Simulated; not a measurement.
# Bands of KMgF₃ along high-symmetry lines

KMgF₃ (space group Pm3̄m, No. 221), a = 3.986 Å. These bands were taken from an r²SCAN calculation by the program (a plane-wave cutoff of 500 eV and 6 × 6 × 6 k-points). Dots are the computed points. Zero is the top of the valence band.

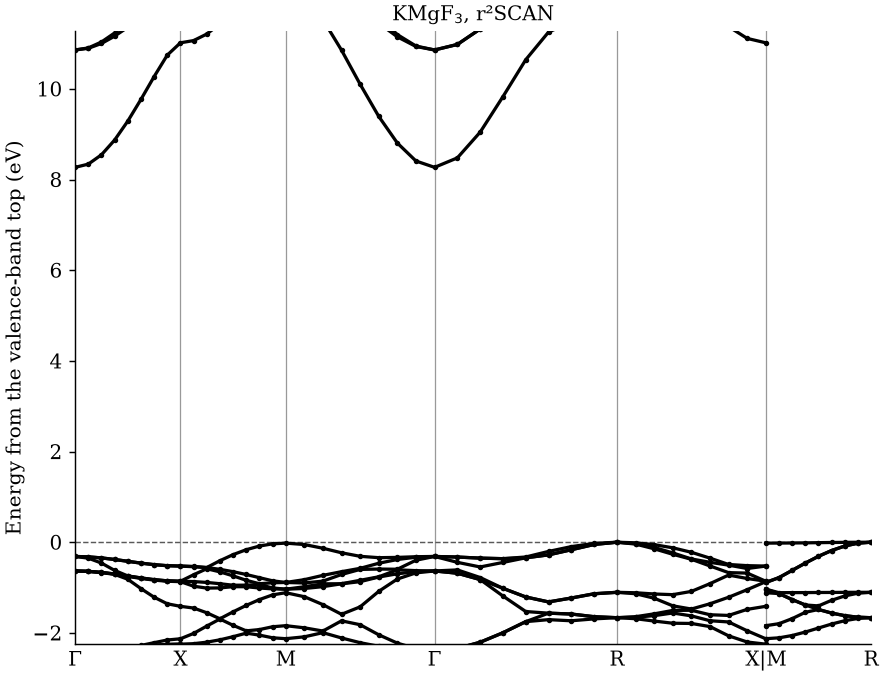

On the lines shown, the highest filled state is at R, the lowest empty one at Γ. The gap between them is 8.27 eV and indirect; the smallest vertical gap is 8.58 eV, at Γ.

Run time: 5.5 s on 4 threads of Intel Xeon at 2.50GHz (Skylake/Cascade Lake), shared host (SCF and bands, r2SCAN, KMgF3, 5 atoms, k-mesh 6×6×6, cutoff 500 eV).
